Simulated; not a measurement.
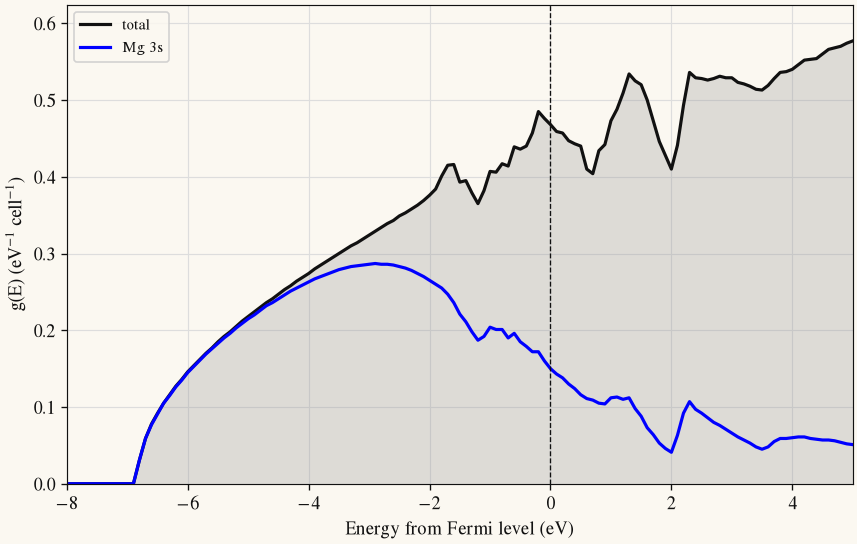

Density of states. Energies are counted from the Fermi level. The partial curves are projected on Löwdin-orthogonalised atomic shells; they sum to less than the total at higher energies, where shells without a projector contribute.

Structure: Mg, space group I4/mmm, 1 atom in the cell; a = 3.20 Å, b = 3.20 Å, c = 3.20 Å, α = 119.97°, β = 119.97°, γ = 90.04°.

Level of theory: DFT PBE, scalar-relativistic, plane waves, PAW, no spin polarisation, 24×24×24 k mesh, 420 eV cutoff.

Metal or insulator, and how many states lie at the Fermi level?

Answer. It is a metal. The density of states at the Fermi level is about 0.47 per eV and cell (mean within 0.25 eV).

The structure is an invented one, so it need not be a known or stable phase.

Run time: the PBE single point behind this needed 18 s of wall time on one thread of Intel Xeon 6975P-C (Granite Rapids), with a peak memory of 0.6 GiB. The host was shared, and the program was a development build.
